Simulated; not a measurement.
# Charge state +3 of Ac_i (6-fold void) in AcCl3 (P6_3/m), part 2 of 2

Wanted: the geometry of Ac_i (6-fold void) at charge +3 in AcCl3 (P6_3/m), and the states that it brings. We take a cell of 48 host atoms with 1 Ac put in.

Plane-wave PAW DFT, PBEsol; relaxation and single points of a defect supercell at fixed charge in a uniform background.

So far: Starting point; Geometry, PBEsol.

## (3) Single point

Level of this step: plane-wave PAW DFT, PBEsol; single point of a charged defect supercell on the structure relaxed with PBEsol.

This run also reports how far each state near the gap is spread.

File qp3.point/input.yaml:

```yaml
crystal:
  checkpoint: "../qp3.relax.run"
  host: checkpoint
total_charge: 3
basis:
  ecutwfc: 420
  xc_grid: 2
hamiltonian:
  xc: pbesol
kpoints:
  mp_grid: { grid: [1, 1, 1], shift: [0.25, 0.25, 0.25] }
scf:
  occupations: { method: fixed }
  max_iter: 80
output:
  forces: true
  eigenvalues: true
  charged_corrections:
    epsilon: [3.43, 3.43, 3.72]
    static_epsilon: [7.27, 7.27, 9.66]
    defect_position: [0.0, 0.0, 0.25]
  eigenstates: { localisation: true }
  populations: true
checkpoint:
  read: "../qp3.relax.run"
  write: "../qp3.point.run"
  compress: false
  write_wavefunctions: false
  write_every: 100000
```

Command:

```sh
$ dft run input.yaml --threads 4 --pin off --max-ram 7536MiB --backend cpu --events-out ev --progress --plain --runs-dir out
```

Numbers of over 12 decimals in the logs are rounded to 6 here.

What it wrote:

```text
[...]
crystal.checkpoint: the structure is that of <dir>, a `relax` run, at its step 9: its result, under pbesol at a charge of 3 e; 49 atoms read, 0 with a starting moment; crystal.structure_sha256 for this input is
Ac: projections on atomic orbitals take those of the free atom [Xe 4f14] 5d10 5f0 6s2 6p6 6d1 7s2, of charge +0.00 (hamiltonian.pseudopotentials.projection_atoms); [...]
[...]
Crystal: 49 atoms, lattice volume = 1350.985 Å³
Basis set: ecut = 420 eV, 26359 PW (Γ), exchange–correlation on 200×200×144 points (8 copies of the dense FFT grid, shifted against one another)
Bands: 314, of which v1, the nominal top of the filled ones, is band 261 counted from 1 (260 counted from 0)
Symmetry: 1 space group operations
[...]
k-points: 1
[...]
SCF iter   1: F=—  HF=-244496.072576 eV  |F-HF|=—  |Δ(HF+E_count)|=         —  Δρ=9.80e-7  dr2=1.73e-8  ethr=1.05e-11  ⟨swp⟩=3.0  Hψ=780  notcnv=0
[...]
SCF iter   2: F=-244496.072577 eV  HF=-244496.072577 eV  |F-HF|=2.92e-7  |Δ(HF+E_count)|=   3.09e-7  Δρ=6.34e-7  dr2=7.69e-9  ethr=3.32e-12  ⟨swp⟩=3.0  Hψ=630  notcnv=0
SCF 1 converged in 2 iterations: F = -244496.072577 eV  dr2 = 7.69e-9
[...]
SCF converged after 2 iterations
Free energy (F): -244496.072577 eV
[...]
Internal energy: -244496.072577 eV  (E = F + TS)
E sigma→0 (E₀):  -244496.072577 eV
Fermi energy:    5.381719 eV
[...]
--- Forces (eV/Å), atoms counted from 1 ---
  atom   1  Ac     0.00981870     0.00353416    -0.00551503
  atom   2  Ac    -0.00296804    -0.01009895    -0.00421802
  [... 6 atoms left out ...]
  atom   9  Cl    -0.00342690     0.00300777    -0.00441960
  [... 2 atoms left out ...]
  atom  12  Cl     0.00077835     0.00560849    -0.00121353
  atom  13  Cl    -0.00104830    -0.00005440    -0.00241405
  [... 2 atoms left out ...]
  atom  16  Cl     0.00371258     0.00454026    -0.00108123
  [... 2 atoms left out ...]
  atom  19  Cl     0.00259639    -0.00549187    -0.00258414
  [... 4 atoms left out ...]
  atom  24  Cl     0.00094216    -0.00263978    -0.00314556
  [... 8 atoms left out ...]
  atom  33  Cl    -0.00071459     0.00678569     0.00568818
  [... 6 atoms left out ...]
  atom  40  Cl     0.00402877    -0.00314819     0.00414888
  [... 2 atoms left out ...]
  atom  43  Cl    -0.00650833    -0.00354386     0.00566949
  [... 5 atoms left out ...]
  atom  49  Ac    -0.00052366    -0.00423265    -0.01455805
  max |Σ_I F_I| component: 7.13e-5 eV/Å
[...]
F Makov-Payne    = n/a  (the rows are of the electrons' constant alone; dft place-levels tells what screens the charge)
[...]
--- Band table (eV) ---
[...]
--- Löwdin populations: 49 sites ---
  site symbol       q [e]
     0     Ac     20.5175
     1     Ac     20.5172
  [... 6 atoms left out ...]
     8     Cl      7.1155
  [... 2 atoms left out ...]
    11     Cl      6.9819
    12     Cl      6.9822
  [... 2 atoms left out ...]
    15     Cl      7.1154
  [... 2 atoms left out ...]
    18     Cl      7.1154
  [... 4 atoms left out ...]
    23     Cl      6.9813
  [... 8 atoms left out ...]
    32     Cl      7.1150
  [... 6 atoms left out ...]
    39     Cl      7.1156
  [... 2 atoms left out ...]
    42     Cl      7.1146
  [... 5 atoms left out ...]
    48     Ac     20.4394
  spilling = 0.001572 (of n_electrons = 522.000000)
```

Wall time 18 s (4 threads of Arm Neoverse V2, shared host); peak memory 3.4 GiB.

States next to the filling edge at the first k-point, on the run's own zero (eigenstates.tsv). The participation number counts the atoms that a state is spread over, of 49; bands count from 0.

```csv
spin,band,energy (eV),occupation,participation,largest share on,share
both,255,5.241,2.00,29.6,Cl32,0.06
both,256,5.248,2.00,28.3,Cl21,0.08
both,257,5.255,2.00,29.7,Cl10,0.06
both,258,5.300,2.00,25.0,Cl18,0.09
both,259,5.354,2.00,31.2,Cl22,0.05
both,260,5.382,2.00,28.3,Cl20,0.06
both,261,10.267,0.00,12.4,Ac49,0.25
both,262,10.537,0.00,24.6,Ac49,0.14
both,263,10.574,0.00,21.8,Ac49,0.15
both,264,10.759,0.00,23.0,Ac49,0.16
both,265,10.783,0.00,14.4,Ac49,0.23
```

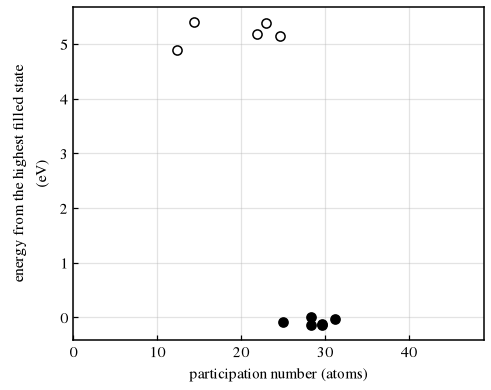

States next to the filling edge at the first k-point: energy against spread. Filled marks are occupied, open marks empty.

Under PBEsol at one point at (¼, ¼, ¼), the highest filled state is spread over 28 of 49 atoms, and the lowest empty one, 4.88 eV above it, is spread over 12 of 49 atoms.

Valence electrons by atom (Löwdin), nearest atoms first, with the excess over far atoms of the same element, which can also hold differences between inequivalent host sites (the log counts sites from 0):

```csv
atom,distance from the centre (Å),electrons,excess
Ac49,1.09,20.439,-0.060
Cl19,2.58,7.115,0.053
Cl16,2.58,7.115,0.053
Cl9,2.58,7.115,0.053
Cl12,3.08,6.982,-0.080
Cl13,3.08,6.982,-0.080
Cl24,3.09,6.981,-0.081
Cl43,3.94,7.115,0.052
```

From the caveats of place-levels on the PBEsol run of this state at one point at (¼, ¼, ¼), each cut to its opening words:

- charge +3: it parts from the run at its places by a charge that spreads by about 3.6 Å along one vector (2 Å or more is wide), by its potential at epsilon [3.43, 3.43, [...]
- charge +3: its alignment with the host at atomic sites is doubtful: the mean over the far sites moves by +0.1381 eV from their farther parts to their nearer, more than [...]
- charge +3: the far atoms show a dipole or second moment of the defect's charge, for which the correction takes or leaves out 0.082 eV: further moments aren't read, and [...]
- charge +3: its displacements don't fall off away from the defect: farther atoms stand 0.076 Å off the host's places

## (4) What came out

* charge: +3
* total moment: none, the run has no spin polarisation
* energy gained in the first finished relaxation of this state as set up: 1.89 eV, from the start as set up
* largest displacement from the places given at the start: 1.09 Å
* neighbours of Ac49: Cl 2.88, Cl 2.88, Cl 2.88, Cl 3.13, Cl 3.14, Cl 3.14, Cl 3.15, Cl 3.15, Cl 3.15 Å
* highest filled state at the first k-point: spread over 28 of 49 atoms
* lowest empty state at the first k-point: 4.88 eV above it, spread over 12 of 49 atoms

At charge +3 the cell relaxes by 1.89 eV from its start (a figure that depends in part on that start) in its first finished relaxation; after the last one (PBEsol) atoms stand up to 1.09 Å from the places given at the start; at the first k-point the highest filled state is spread over 28 of 49 atoms and the lowest empty one lies 4.88 eV above it. place-levels (PBEsol) holds charge +3 at 0 μB, and puts (+3/+2) at 4.20 eV (no change of the lowest state) above the valence top, with a gap of 4.94 eV. The energy fell by 1.894 eV from the randomly displaced start; against the sites as typed, Ac49 ends farthest off, by 1.09 Å, once the mean shift is taken out. Ac49 ends 1.09 Å from where it was put, so the defect's name tells the start alone. Atoms in the farther half of the cell moved by 0.10 Å (median): the host may distort by itself, the coarse k-points may move its atoms, or the cell is too small for the defect's strain, so these moves and energies may not be those of an isolated defect. Against a neutral run at the same places, place-levels reads the difference in charge as wide (3.57 Å where it is widest against the cell, wide from 1.98 Å); the carrier so read can be that of either run. What this leaves open: one k-point off the zone centre stands for the whole zone; the images are only 9.0 Å apart; PBEsol makes the gap too small and tends to spread out bound carriers; spin–orbit coupling, which can matter with heavy atoms, is left out.

[Logs are printed without paths, hosts, clocks, repeated set-up lines and the standing remarks that a program may print on its own settings, such as how far it seeks lower states.]

[Hosts, paths, dates, database ids (printed as entryN), source tags and the programs' standing remarks are cut or masked in the printed files.]

[A defect's name tells the site on which it was built; relaxed atoms can leave that site.]

[For some hosts the program warned that the k-mesh of the response run may be too coarse for force constants and the static dielectric constant; such warnings are not shown here.]
